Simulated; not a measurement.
# Relaxation around H on the O site in Ga₂O₃

H on the O site in Ga₂O₃, a crystal with space group C2/m: charge state +1, in a supercell of 120 atoms. The atoms were relaxed with r²SCAN.

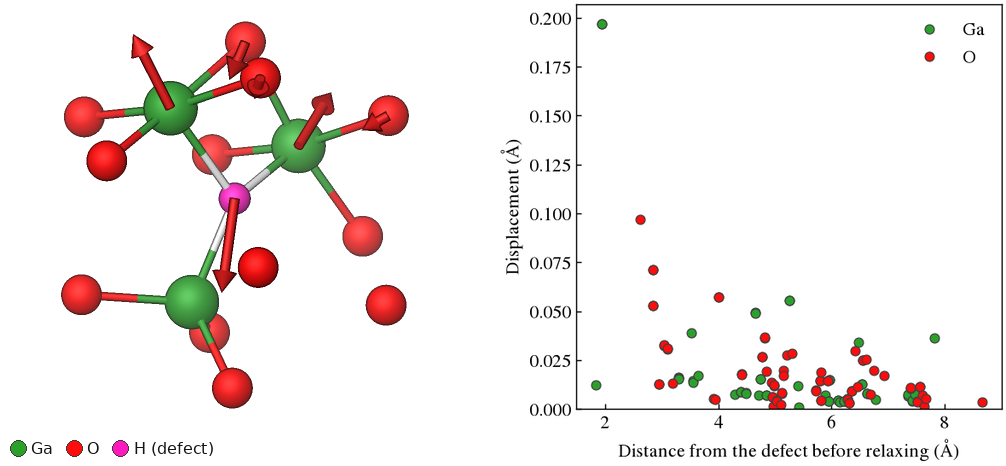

Left: the surroundings of the defect before relaxing, with arrows 7 times as long as the displacements. Right: how far each other atom moves.

The nearest neighbours of the H atom are three Ga. Some of them move toward it and others away: Ga from 1.83–1.94 Å to 1.63–2.28 Å. H itself leaves the site's centre by 0.22 Å. The largest displacement of another atom is 0.20 Å; beyond 4.6 Å, half the shortest distance between a defect and its periodic image, no atom moves by more than 0.06 Å.

The run (relaxation of atoms, r2SCAN, Ga48HO71, 120 atoms, charge +1, k-mesh 1×1×1, cutoff 500 eV) took 20 s on 1 × NVIDIA H100 80GB HBM3 with 6 threads of AMD EPYC 7R13 (Zen 3), shared host.
